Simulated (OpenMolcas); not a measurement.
# Pt⁶⁺ among point charges: CASSCF and CASPT2 levels and susceptibility

How does a field of 4 point charges split the states of Pt⁶⁺, and what χT follows?

The numbers are computed with OpenMolcas 26.06 (state-averaged CASSCF and CASPT2, spin-orbit coupling by RASSI with atomic mean-field integrals), except any that are marked as measured or tabulated.

## Step 1: Starting point

```
Species                           : Pt⁶⁺ (platinum, Z = 78, 72 electrons)
Basis                             : ANO-RCC-VDZP [7s6p4d2f], 59 functions
Scalar Hamiltonian                : DKH2, point nucleus
Inactive shells                   : 1s 2s 2p 3s 3p 3d 4s 4p 4d 4f 5s 5p
Active space                      : 4 electrons in 5 orbitals (5d)
Some configurations of this space : 5d4
Orbitals                          : optimised for each spin and parity, averaged over all roots
```

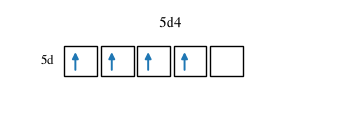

The shells outside the core, filled by Hund's rule for the drawing.

The ion sits among 4 point charges of -2 e arranged as a tetrahedron (Td), 2.13 Å from the ion.

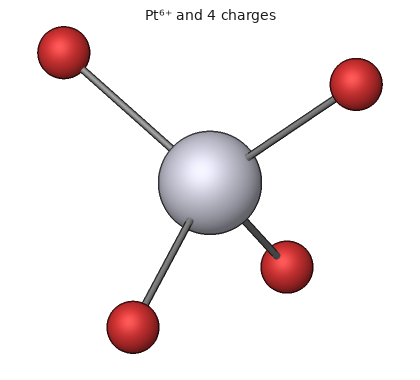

The ion and the point charges (red).

Each step is its own input file, run in one work folder so that later steps find the files of earlier ones. Labels, J, g values, rates, χT and fits are worked out afterwards by a script from the matrices that RASSI stores.

## Step 2: GATEWAY and SEWARD: basis and integrals

Input file a.inp:

```
&GATEWAY
Coord
1

Pt 0.0 0.0 0.0
Basis=ANO-RCC-VDZP
Group=NoSym
NoMove
AngMom=0.0 0.0 0.0
AMFI
XField
4 Angstrom 0
1.229756 1.229756 1.229756 -2.000000
1.229756 -1.229756 -1.229756 -2.000000
-1.229756 1.229756 -1.229756 -2.000000
-1.229756 -1.229756 1.229756 -2.000000
&SEWARD
```

Launch:

```
$ OMP_NUM_THREADS=1 MOLCAS_MEM=1689 MOLCAS_PROJECT=a pymolcas a.inp > a.log
```

The program printed:

```text
Basis set label: PT.ANO-RCC...7S6P4D2F.

      Electronic valence basis set:
      ------------------
      Associated Effective Charge  78.000000 au
      Associated Actual Charge     78.000000 au
      Nuclear Model: Point charge

      Shell  nPrim  nBasis  Cartesian Spherical Contaminant
         s      24       7        X
         p      21       6        X
         d      15       4                 X
         f      11       2                 X
                  Relativistic Douglas-Kroll-Hess integrals:
                    - DKH order of Hamiltonian: 2
                    - DKH order of Properties : 0
                  Atomic mean-field integrals
```

## Step 3: CASSCF: quintets, 5 roots

Input file a.inp:

```
&RASSCF
FileOrb=start.orb
Symmetry=1
Spin=5
nActEl=4 0 0
Inactive=34
Ras2=5
CIRoot=5 5 1
SDav=5
CIMx=300
Iter=120 100
PrWF=0.3
OrbListing=Nothing
MaxOrb=0
>>> COPY $Project.JobIph JOB001
```

Launch:

```
$ OMP_NUM_THREADS=1 MOLCAS_MEM=1689 MOLCAS_PROJECT=a pymolcas a.inp > a.log
```

start.orb holds the contracted functions of the basis, ordered by shell, or the orbitals of the step before.

The program printed, cut to the lines that bear on the results:

```text
[...]
      Number of active orbitals                  5
[...]
      Spin quantum number                      2.0
[...]
      Active orbitals                            5
[...]
      Number of CSFs                             5
      Number of root(s) required                 5
[...]
      Convergence after  7 iterations
[...]
      Natural orbitals and occupation numbers for root  1
      sym 1:   1.000000   0.000000   1.000000   1.000000   1.000000
      Natural orbitals and occupation numbers for root  2
      sym 1:   1.000000   1.000000   1.000000   0.000000   1.000000
      Natural orbitals and occupation numbers for root  3
      sym 1:   0.000000   1.000000   1.000000   1.000000   1.000000
::    RASSCF root number  1 Total energy: -18399.43623243
::    RASSCF root number  2 Total energy: -18399.43623243
::    RASSCF root number  3 Total energy: -18399.43623243
::    RASSCF root number  4 Total energy: -18399.42787945
::    RASSCF root number  5 Total energy: -18399.42787945
```

## Step 4: CASSCF: triplets, 45 roots

Input file a.inp:

```
&RASSCF
FileOrb=start.orb
Symmetry=1
Spin=3
nActEl=4 0 0
Inactive=34
Ras2=5
CIRoot=45 45 1
SDav=45
CIMx=300
Iter=120 100
PrWF=0.3
OrbListing=Nothing
MaxOrb=0
>>> COPY $Project.JobIph JOB002
```

The program printed, cut to the lines that bear on the results:

```text
[...]
      Number of active orbitals                  5
[...]
      Spin quantum number                      1.0
[...]
      Active orbitals                            5
[...]
      Number of CSFs                            45
      Number of root(s) required                45
[...]
      Convergence after  7 iterations
[...]
      Natural orbitals and occupation numbers for root  1
      sym 1:   1.132567   0.674536   1.440782   0.435758   0.316357
      Natural orbitals and occupation numbers for root  2
      sym 1:   0.316020   1.207539   1.368706   0.492116   0.615618
      Natural orbitals and occupation numbers for root  3
      sym 1:   0.316185   1.375182   1.200978   0.488036   0.619618
::    RASSCF root number  1 Total energy: -18399.34437287
::    RASSCF root number  2 Total energy: -18399.34437287
::    RASSCF root number  3 Total energy: -18399.34437287
[...]
::    RASSCF root number 27 Total energy: -18399.30974749
::    RASSCF root number 28 Total energy: -18399.30955414
::    RASSCF root number 29 Total energy: -18399.30955414
::    RASSCF root number 30 Total energy: -18399.30955414
```

## Step 5: Reference wave functions, singlets, 50 roots

Input file a.inp:

```
&RASSCF
FileOrb=start.orb
Symmetry=1
Spin=1
nActEl=4 0 0
Inactive=34
Ras2=5
CIRoot=50 50 1
SDav=50
CIMx=300
Iter=120 100
PrWF=0.3
OrbListing=Nothing
MaxOrb=0
>>> COPY $Project.JobIph JOB003
```

The program printed, cut to the lines that bear on the results:

```text
[...]
      Number of active orbitals                  5
[...]
      Spin quantum number                      0.0
[...]
      Active orbitals                            5
[...]
      Number of CSFs                            50
      Number of root(s) required                50
[...]
      Convergence after  6 iterations
[...]
      Natural orbitals and occupation numbers for root  1
      sym 1:   0.159885   0.159885   1.760173   0.159885   1.760173
      Natural orbitals and occupation numbers for root  2
      sym 1:   0.814292   0.117819   1.170675   0.300954   1.596261
      Natural orbitals and occupation numbers for root  3
      sym 1:   0.116215   0.154220   1.737951   0.963180   1.028434
::    RASSCF root number  1 Total energy: -18399.30349896
::    RASSCF root number  2 Total energy: -18399.29871565
::    RASSCF root number  3 Total energy: -18399.29871565
[...]
::    RASSCF root number 27 Total energy: -18399.24233790
::    RASSCF root number 28 Total energy: -18399.24233790
::    RASSCF root number 29 Total energy: -18399.22379505
::    RASSCF root number 30 Total energy: -18399.22195169
```

## Step 6: RASSI: spin-orbit coupling between the states

Input file a.inp:

```
&RASSI
NrOfJobIphs=3 5 45 50
1 2 3 4 5
1 2 3 4 5 6 7 8 9 10 11 12 13 14 15 16 17 18 19 20 21 22 23 24 25 26 27
28 29 30 31 32 33 34 35 36 37 38 39 40 41 42 43 44 45
1 2 3 4 5 6 7 8 9 10 11 12 13 14 15 16 17 18 19 20 21 22 23 24 25 26 27
28 29 30 31 32 33 34 35 36 37 38 39 40 41 42 43 44 45 46 47 48 49 50
IphNames
JOB001
JOB002
JOB003
EJob
SpinOrbit
DIPRint=1.0
SOCoupling=1000.0
Subsets=2
Property=9
'ANGMOM' 1 'ANGMOM' 2 'ANGMOM' 3 'MLTPL  1' 1 'MLTPL  1' 2 'MLTPL  1' 3
'AMFI' 1 'AMFI' 2 'AMFI' 3
SOProperty=3
'ANGMOM' 1 'ANGMOM' 2 'ANGMOM' 3
```

Launch:

```
$ OMP_NUM_THREADS=1 MOLCAS_MEM=1689 MOLCAS_PROJECT=a pymolcas a.inp > a.log
```

The program printed, cut to the lines that bear on the results:

```text
SPIN-FREE ENERGIES:
  (Shifted by EMIN (a.u.) =     -18399.4362324302)
 SF State       Relative EMIN(au)   Rel lowest level(eV)    D:o, cm**(-1)      L_eff
     1             0.0000000000        0.0000000000              0.0000         2.0
     2             0.0000000000        0.0000000000              0.0000         2.0
     3             0.0000000000        0.0000000000              0.0000         2.0
     4             0.0083529757        0.2272960477           1833.2663         2.0
     5             0.0083529757        0.2272960477           1833.2663         2.0
     6             0.0918595571        2.4996258890          20160.8424         4.7
     7             0.0918595571        2.4996258890          20160.8424         4.7
     8             0.0918595571        2.4996258890          20160.8424         4.7
     9             0.0949242576        2.5830206382          20833.4664         4.9
    10             0.0949242576        2.5830206382          20833.4664         4.9
[...]
Eigenvalues of complex Hamiltonian:
   -----------------------------------
  (Shifted by EMIN (a.u.) =     -18399.4362324302)
 SO State       Relative EMIN(au)   Rel lowest level(eV)    D:o, cm**(-1)     J-value
     1            -0.0991733261        0.0000000000              0.0000         0.1
     2            -0.0651002583        0.9271754091           7478.1740         0.8
     3            -0.0651002583        0.9271754090           7478.1740         0.7
     4            -0.0651002583        0.9271754091           7478.1740         0.9
     5            -0.0385134262        1.6506399666          13313.3092         1.8
     6            -0.0385134262        1.6506399666          13313.3092         1.8
     7            -0.0385134262        1.6506399666          13313.3092         1.1
     8            -0.0358519277        1.7230630302          13897.4406         2.0
     9            -0.0358519277        1.7230630302          13897.4406         1.1
    10            -0.0188958952        2.1844601791          17618.8596         2.9
    11            -0.0188958952        2.1844601791          17618.8596         2.1
[...]
```

These steps took 23 s in all on 1 thread of Arm Neoverse V2, shared host.

States without spin-orbit coupling:

```tsv
state	degeneracy	E (cm-1)	free-ion L (%)
5T2	3	0	D (100)
5E	2	1833	D (100)
3T1	3	20161	H (87)
3T2	3	20833	H (94)
3T1	3	21772	H (79)
3E	2	22234	H (98)
3T1	3	23943	P (68)
3T2	3	24533	F (62)
3T1	3	25182	F (56)
3A2	1	25486	F (100)
3T2	3	25963	G (66)
3E	2	26764	G (97)
3A1	1	27760	G (100)
3T1	3	27803	G (77)
1A1	1	29132	I (67)
1T1	3	30181	I (81)
1T2	3	31170	I (98)
1E	2	32527	I (64)
1A2	1	32705	I (100)
1T2	3	32891	I (94)
3T2	3	33195	D (99)
1A1	1	33219	G (62)
1T1	3	33790	G (81)
3E	2	34305	D (99)
```

With spin-orbit coupling:

```tsv
E (cm-1)	Degeneracy	Label	2S+1
0.0	1	A1	5
7478	3	T1	5
13313	3	T2	5
13897	2	E	5
17619	3	T1	5
18173	3	T2	5
18904	1	A2	5
20468	3	T2	5
20483	2	E	5
20506	1	A1	5
20546	3	T1	5
28318	1	A1	3
30476	3	T1	3
30524	2	E	3
31002	3	T2	3
31122	1	A1	3
34899	1	A2	3
35832	3	T2	3
36444	3	T1	3
37187	3	T2	3
37419	2	E	3
37668	3	T1	3
38497	3	T2	3
38522	3	T1	3
```

The table of states holds 24 of 43 computed; the rest, higher up, is left out.

Powder χT (cm³ K/mol): 0.00 at 2 K, 0.00 at 5 K, 0.00 at 10 K, 0.00 at 20 K, 0.01 at 50 K, 0.01 at 100 K, 0.02 at 150 K, 0.02 at 200 K, 0.03 at 250 K, 0.03 at 300 K.

A ligand-field fit to the states below 45000 cm-1 gives 10Dq = -1890 cm-1, B = 1002 cm-1 and C = 4202 cm-1 (C/B = 4.19), with a deviation of 20 cm-1.

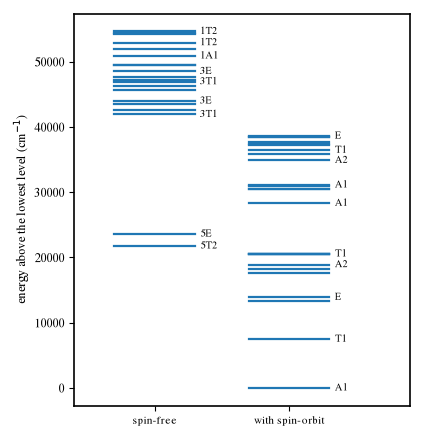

The states in the field without (left) and with (right) spin-orbit coupling.

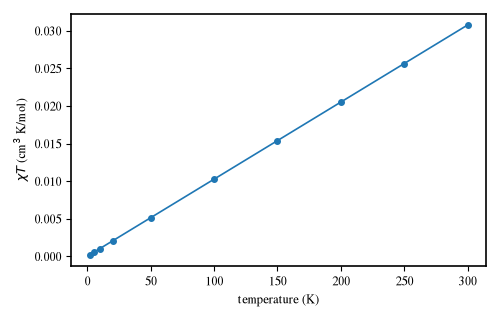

χT against temperature.

Orbitals of the lowest block (energies include the constant potential of the surroundings):

```tsv
shell	space	energy (hartree)	mean occupation	⟨r²⟩ (bohr²)
1s	inactive	-2891.4456	2.000	0.000375
2s	inactive	-514.8559	2.000	0.00612
2p	inactive	-448.6220	6.000	0.00512
3s	inactive	-124.3402	2.000	0.0398
3p	inactive	-104.5924	6.000	0.0407
3d	inactive	-82.0857	10.000	0.0340
4s	inactive	-28.9751	2.000	0.195
4p	inactive	-22.3465	6.000	0.220
4d	inactive	-13.9139	10.000	0.253
4f	inactive	-4.5538	14.000	0.314
5s	inactive	-5.5113	2.000	1.03
5p	inactive	-3.5860	6.000	1.28
5d	RAS2		4.000	2.03
```

(Continued in part 2 of 2.)
